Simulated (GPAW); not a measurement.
# The C K edge of W₂C in polarised light

W₂C, trigonal, space group P3̄m1 (No. 164); a = 3.070 Å and c = 4.678 Å. The absorbing C atom has six W at 2.13 Å as nearest neighbours. The C K edge was computed with PBE in GPAW, from dipole transitions into the empty bands. One of the 24 atoms of the repeated cell carries a core hole, and the excited electron sits in the lowest empty state. Each line is drawn as a Gaussian of 0.9 eV full width that widens to 3.5 eV at 25 eV.

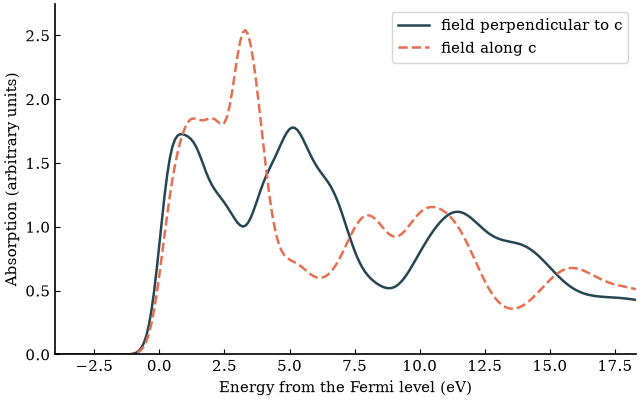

The highest maximum belongs to the field along c, at 3.3 eV; the curve for the field perpendicular to c peaks at 5.1 eV with 70 % of that height. The 1s level is round, so the dependence on direction comes from the empty p states alone. With holes 7.1 Å apart the shape may not be converged with the size of the cell. At the upper end the intensity may be too low, as the partial waves used there are incomplete. The cell is a computed one, so distances may differ a little from measured ones.

Wall times of the underlying runs (GPAW, PBE, W2C, cutoff 430 eV), all on 4 MPI ranks of Intel Xeon 6975P-C (Granite Rapids), shared host:

| run | atoms | k-mesh | spectrum's k-mesh | empty bands | core hole | wall time |
| --- | --- | --- | --- | --- | --- | --- |
| SCF | 3 | 9×9×5 | – | – | – | 8.7 s |
| core-level spectrum | 24 | 3×3×3 | 4×4×4 | 264 | XCH | 14 min |
